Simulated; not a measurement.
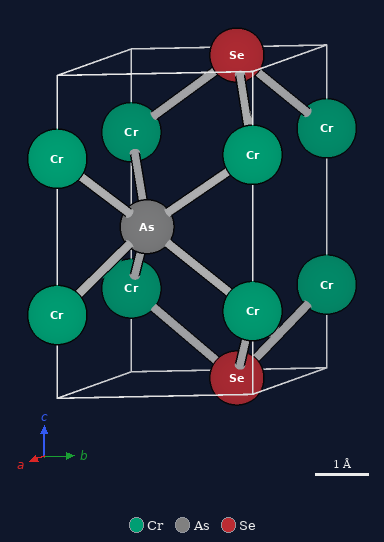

*The structure as given in the input (ball-and-stick view of the cell of the calculation, seen slightly off an axis).*

## Single-point calculation, with input and output: Cr$_{2}$AsSe (part 1 of 2)

The run: single-point calculation of Cr$_{2}$AsSe (P-6m2, 4 atoms in the cell). Method and program: DFT PBEsol, scalar-relativistic, plane waves, PAW, spin-polarised.

The structure derives from a Materials Project entry. Figures and captions count atoms from 1; the log counts them from 0 in places.

**The program's output**
```
Engine: dft, aarch64-unknown-linux-gnu
Pseudopotentials: kind: paw
Pseudopotential: Cr, paw, valence charge 14, recommended cutoff 420 eV (normal), Cr.paw
Pseudopotential: As, paw, valence charge 15, recommended cutoff 420 eV (normal), As.paw
Pseudopotential: Se, paw, valence charge 16, recommended cutoff 420 eV (normal), Se.paw
Functional definition: PBEsol
  exchange = pbesol_x
  correlation = pbesol_c
Crystal: 4 atoms, lattice volume = 76.582 Å³
Basis set: ecut = 420 eV, 1521 PW (Γ), exchange–correlation on 54×54×90 points (8 copies of the dense FFT grid, shifted against one another)
Bands: 40, of which v1, the nominal top of the filled ones, is band 30 counted from 1 (29 counted from 0)
Symmetry: 12 space group operations
Space group: P-6m2 (ITA 187), of the structure as read, at distance tolerance 4.2e-5 Å
Magnetic group: BNS 187.209 (UNI 1439), of the structure as read, at distance tolerance 4.2e-5 Å
k-points: 95 of 1152 (time reversal used)
Non-local potential: Cr, projectors of the file, l = 0: 3, l = 1: 2, l = 2: 3, l = 3: 1
Non-local potential: As, projectors of the file, l = 0: 2, l = 1: 2, l = 2: 3, l = 3: 1
Non-local potential: Se, projectors of the file, l = 0: 2, l = 1: 2, l = 2: 3, l = 3: 1
PAW form: soft (Blöchl's): semilocal exchange-correlation on the pseudo side does not see the compensation charge
PAW frozen core: Cr, regenerated for the run's functional, and the local potential with it (the file was generated under x = pbe(κ = 0.804, μ = 0.2195149727645171), c = pbe(β = 0.06672455060314922))
PAW frozen core: As, regenerated for the run's functional, and the local potential with it (the file was generated under x = pbe(κ = 0.804, μ = 0.2195149727645171), c = pbe(β = 0.06672455060314922))
PAW frozen core: Se, regenerated for the run's functional, and the local potential with it (the file was generated under x = pbe(κ = 0.804, μ = 0.2195149727645171), c = pbe(β = 0.06672455060314922))
PAW one-centre angular grid: Cr, 590 points (default); XC on 64 Gauss nodes
PAW one-centre angular grid: As, 590 points (default); XC on 64 Gauss nodes
PAW one-centre angular grid: Se, 590 points (default); XC on 64 Gauss nodes
Initial density: superposition of atomic densities (chi_scale 0.1, normalization cell, long waves kept (reshape's long-wave potential 0.16 eV rms))
Starting moments: Σ|m| = 7.38 μB on 3 of 4 sites
Initial wavefunctions: pseudopotential atomic-orbital guess
Functional: x = pbesol(κ = 0.804, μ = 0.12345679012345678), c = pbesol(β = 0.046)
SCF iter   1: F=—  HF=-16935.976278 eV  |F-HF|=—  |Δ(HF+E_count)|=         —  Δρ=3.50e-2 (↑3.50e-2 ↓2.58e-2)  dr2=7.07e0  dr2_m=1.08e-1  M=6.128 μB ∫|m|=6.667 μB  β_m=0.30  ethr=3.10e-3  ⟨swp⟩=5.0  Hψ=24945  notcnv=0
Mixer restart at iter 1: flushing history
preconditioner: auto → Kerker (q_TF=auto, 2.612 Å⁻¹)  [metal: Δε(μ)=0.015 eV  Ē_g=7.632 eV  σ=0.100 eV  W_gap=0.08  n_scr=22 (ndim 8)  ℏωp=20.3 eV  f_vac=0.000  D(μ)=2.78/eV (n_scr^D=22)]
spin=Collinear: Kerker preconditioning applied to the charge; magnetization (m = ρ↑ − ρ↓) channel mixes plain (no charge-response kernel on spin).
SCF iter   2: F=—  HF=-16936.234612 eV  |F-HF|=—  |Δ(HF+E_count)|=   2.58e-1  Δρ=2.34e-2 (↑2.20e-2 ↓2.34e-2)  dr2=4.62e0  dr2_m=8.05e-2  M=6.407 μB ∫|m|=7.007 μB  β_m=0.61  ethr=3.10e-3  ⟨swp⟩=2.0  Hψ=10578  notcnv=0  defer=496
SCF iter   3: F=—  HF=-16936.206846 eV  |F-HF|=—  |Δ(HF+E_count)|=   2.78e-2  Δρ=1.25e-2 (↑7.96e-3 ↓1.25e-2)  dr2=1.28e0  dr2_m=1.93e-2  M=6.819 μB ∫|m|=7.473 μB  β_m=0.70  ethr=3.10e-3  ⟨swp⟩=2.4  Hψ=10703  notcnv=0  defer=496
SCF iter   4: F=—  HF=-16935.716925 eV  |F-HF|=—  |Δ(HF+E_count)|=   4.90e-1  Δρ=6.44e-3 (↑6.24e-3 ↓6.44e-3)  dr2=1.51e-1  dr2_m=3.85e-3  M=6.951 μB ∫|m|=7.711 μB  β_m=0.81  ethr=2.16e-3  ⟨swp⟩=2.5  Hψ=11444  notcnv=0  defer=489
SCF iter   5: F=—  HF=-16935.896196 eV  |F-HF|=—  |Δ(HF+E_count)|=         —  Δρ=2.76e-3 (↑2.52e-3 ↓2.76e-3)  dr2=3.28e-2  dr2_m=1.30e-3  M=6.914 μB ∫|m|=7.645 μB  β_m=0.81  ethr=2.56e-4  ⟨swp⟩=2.8  Hψ=13562  notcnv=0  defer=488
Mixer restart at iter 5: flushing history
SCF iter   6: F=—  HF=-16935.907221 eV  |F-HF|=—  |Δ(HF+E_count)|=   1.10e-2  Δρ=1.65e-3 (↑1.47e-3 ↓1.65e-3)  dr2=1.53e-2  dr2_m=1.19e-4  M=6.911 μB ∫|m|=7.646 μB  β_m=0.91  ethr=5.56e-5  ⟨swp⟩=2.0  Hψ=9636  notcnv=0  defer=486
SCF iter   7: F=—  HF=-16935.908249 eV  |F-HF|=—  |Δ(HF+E_count)|=   1.03e-3  Δρ=2.55e-3 (↑2.55e-3 ↓7.02e-4)  dr2=5.38e-3  dr2_m=9.87e-4  M=6.898 μB ∫|m|=7.618 μB  β_m=0.73  ethr=2.60e-5  ⟨swp⟩=2.0  Hψ=14072  notcnv=0  defer=486
SCF iter   8: F=—  HF=-16935.906054 eV  |F-HF|=—  |Δ(HF+E_count)|=   2.19e-3  Δρ=4.53e-4 (↑4.53e-4 ↓3.82e-4)  dr2=6.99e-4  dr2_m=5.99e-6  M=6.903 μB ∫|m|=7.628 μB  β_m=0.87  ethr=9.13e-6  ⟨swp⟩=2.0  Hψ=13854  notcnv=0  defer=486
SCF iter   9: F=—  HF=-16935.906784 eV  |F-HF|=—  |Δ(HF+E_count)|=   7.29e-4  Δρ=2.81e-4 (↑2.81e-4 ↓2.06e-4)  dr2=4.53e-4  dr2_m=1.81e-6  M=6.905 μB ∫|m|=7.628 μB  β_m=0.93  ethr=1.18e-6  ⟨swp⟩=2.5  Hψ=11155  notcnv=0  defer=486
SCF iter  10: F=—  HF=-16935.906736 eV  |F-HF|=—  |Δ(HF+E_count)|=   4.79e-5  Δρ=2.96e-4 (↑2.96e-4 ↓1.05e-4)  dr2=1.29e-4  dr2_m=1.44e-5  M=6.907 μB ∫|m|=7.633 μB  β_m=0.89  ethr=7.68e-7  ⟨swp⟩=2.0  Hψ=12859  notcnv=0  defer=486
SCF iter  11: F=—  HF=-16935.906726 eV  |F-HF|=—  |Δ(HF+E_count)|=   9.56e-6  Δρ=4.36e-5 (↑4.36e-5 ↓2.94e-5)  dr2=1.21e-5  dr2_m=2.93e-7  M=6.906 μB ∫|m|=7.631 μB  β_m=0.94  ethr=2.18e-7  ⟨swp⟩=2.0  Hψ=12855  notcnv=0  defer=486
SCF iter  12: F=—  HF=-16935.906722 eV  |F-HF|=—  |Δ(HF+E_count)|=   3.91e-6  Δρ=1.23e-5 (↑1.23e-5 ↓7.55e-6)  dr2=3.32e-7  dr2_m=1.19e-8  M=6.906 μB ∫|m|=7.631 μB  β_m=0.97  ethr=2.04e-8  ⟨swp⟩=2.0  Hψ=9253  notcnv=0  defer=486
SCF iter  13: F=—  HF=-16935.906723 eV  |F-HF|=—  |Δ(HF+E_count)|=   3.32e-7  Δρ=5.32e-6 (↑5.32e-6 ↓2.48e-6)  dr2=6.23e-8  dr2_m=1.91e-9  M=6.906 μB ∫|m|=7.631 μB  β_m=0.88  ethr=5.63e-10  ⟨swp⟩=2.0  Hψ=10700  notcnv=0  defer=486
SCF iter  14: F=-16935.906723 eV  HF=-16935.906723 eV  |F-HF|=4.28e-8  |Δ(HF+E_count)|=   3.64e-8  Δρ=2.94e-6 (↑2.94e-6 ↓1.89e-6)  dr2=4.63e-8  dr2_m=3.46e-10  M=6.906 μB ∫|m|=7.631 μB  ethr=1.06e-10  ⟨swp⟩=10.4  Hψ=44626  notcnv=0
SCF 1 converged in 14 iterations: F = -16935.906723 eV  dr2 = 4.63e-8
  greatest PAW one-centre occupation: 1.000 electrons in one spin orbital (limit 2), on the Cr atom at site 1 (counted from 0), in its partial waves of l = 0
```

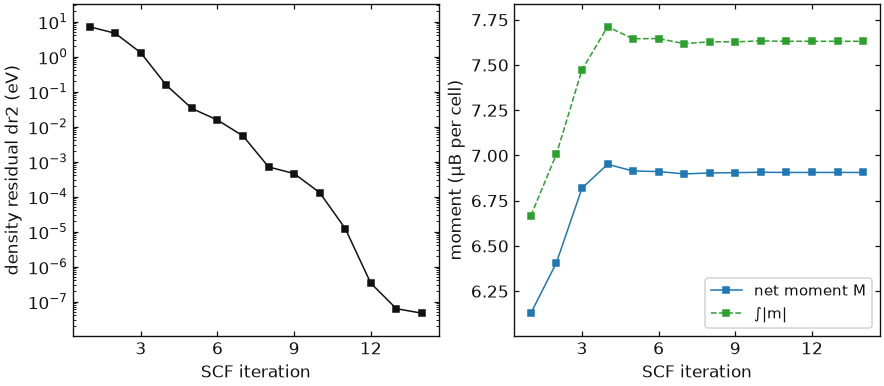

*Convergence of the self-consistent field: density residual dr2 and magnetic moment against the SCF iteration.*

The residual falls at every step. The net moment goes from 6.1 to 6.9 μB per cell.

```
WARN: an SCF from ferrimagnetic starting moments (-3.57, 3.57, -0.24, 0.00 Bohr magnetons, atom by atom) was not made, by what the run has read of turns of its moments that order reads lower: the deck asks for what bars it, or types moments that do (magnetization.spin_polarized, in the input reference, names some of the keys), or the run goes by scf.lower_state_search: light, the default, which as a rule tries one only behind a close that has lost an order of both signs, or on which an open d or half-filled 4f shell of a PAW file has lost a moment that was set nearer to Hund's than to what is left; or, under a Hubbard U, one that names an f shell that the input leaves bare beside given moments, or a larger moment for a shell of low spin that is given one. standard, with a start from the atoms, tries one behind each close (in a relaxation, ahead of its steps or at their end). To set out from that order, type those moments (crystal.atoms[].spin; where shells were raised to Hund's moment, beside crystal.symmetry.detect: false) under scf.lower_state_search: light. The bands of the close that named these starting moments, or of the one ahead of a search that led to it (under cold or Methfessel-Paxton smearing those of the Gaussian ahead of it) read a cost of -20.89 meV for the turn to them, carried on from a small turn (-20.89 by the pairs of d shells alone)
SCF converged after 14 iterations
Magnetization: 6.9059 μB (32.9530 up, 26.0470 down)
Absolute magnetization: 7.6166 μB (∫|ρ↑−ρ↓|, with the PAW one-centre terms)
Spin contamination: 0.2009 ħ² per cell (⟨S²⟩ above its minimum at these occupations)
Per-site moments (μB) at R_I (Å): [(3.268938649117652, 1.0917094140871206), (3.2689386491176498, 1.0917094140871206), (-0.20775948806731157, 1.0917094140871206), (-0.08445669205692279, 1.1156697912891338)]
Free energy (F): -16935.906723 eV
Harris-Foulkes:  -16935.906723 eV  (|F-HF|=4.28e-8)
Internal energy: -16935.898356 eV  (E = F + TS)
E sigma→0 (E₀):  -16935.902539 eV
Entropy (-TS):   -0.008366 eV (-2.092 meV/atom)
Fermi energy:    11.506092 eV
--- Per-component energies (eV) ---
  E_band       = -1050.793412
  E_kinetic    = 902.244588
  E_local      = -7034.267627  (includes V_loc(G=0)·N_el)
  E_nonlocal   = -1088.593839
  E_hartree    = 3368.895068
  E_xc         = -454.179088
  E_vxc        = -525.789305  (∫ρ·V_xc dr)
  E_paw        = -6004.715993  (= ΣΔE_a)
  E_vpaw       = -42.176042  (= ΣTr[D̂ρ^β])
  E_aug_tail   = 0.000149  (compensation charges beyond the density's cutoff)
  E_ewald      = -6627.576493
  E_core_change = 2.294878  (= ΣΔE_core)
  E_smearing   = -0.008366  (= −TS)
  E_closure    = 0.000000  (closes the sum)
  Σ components = -16935.906723   (vs F -16935.906723, Δ=0.00e0)
--- Forces (eV/Å), atoms counted from 1 ---
  atom   1  Cr     0.00000000    -0.00000000    -0.25396378
  atom   2  Cr     0.00000000    -0.00000000     0.25396378
  atom   3  As     0.00000000    -0.00000000     0.00000000
  atom   4  Se    -0.00000000     0.00000000    -0.00000000
  max |Σ_I F_I| component: 9.83e-17 eV/Å
--- Stress (GPa, compression-positive) ---
       -8.881912      -0.000000       0.000000
       -0.000000      -8.881912       0.000000
        0.000000       0.000000     -10.487103
  P = ⅓ Tr σ = -9.4170 GPa (-94.170 kbar)
--- Band table (eV; the first three rows and the last of 190) ---
  k-point 0 ↑: bands = ["-61.1298", "-61.1244", "-36.7634", "-36.7634", "-36.7597", "-36.7571", "-36.7571", "-32.6592", "-32.6116", "-32.6116", "-32.6052", "-32.6052", "-32.5917", "-23.8141", "-23.8141", "-23.8130", "-23.8130", "-23.8039", "-2.7556", "0.2122", "5.1166", "7.9103", "7.9103", "8.8416", "9.6279", "9.6279", "9.7997", "9.7997", "10.5571", "10.5571", "10.8056", "11.0141", "11.0141", "11.7504", "13.9175", "14.3024", "14.3024", "15.4144", "18.1249", "18.1249"]
  k-point 1 ↑: bands = ["-61.1296", "-61.1246", "-36.7634", "-36.7634", "-36.7597", "-36.7571", "-36.7571", "-32.6569", "-32.6114", "-32.6114", "-32.6054", "-32.6054", "-32.5940", "-23.8141", "-23.8141", "-23.8130", "-23.8130", "-23.8039", "-2.7402", "0.1527", "5.2835", "7.9490", "7.9490", "8.8127", "9.6462", "9.6462", "9.6722", "9.6722", "10.4036", "10.4036", "10.6127", "11.2874", "11.2874", "11.4984", "14.2579", "14.2579", "14.2812", "15.5830", "18.1629", "18.1629"]
```

Run time: the PBEsol single point behind this (4 atoms in its input) took 86 s of wall time on one thread of Arm Neoverse V2, with a peak memory of 0.67 GiB. Command: `dft run input.yaml --threads 1 --pin off --max-ram 2560MiB --backend cpu --events-out ev --progress --plain --runs-dir out`. The host was shared, and the program was a development build.
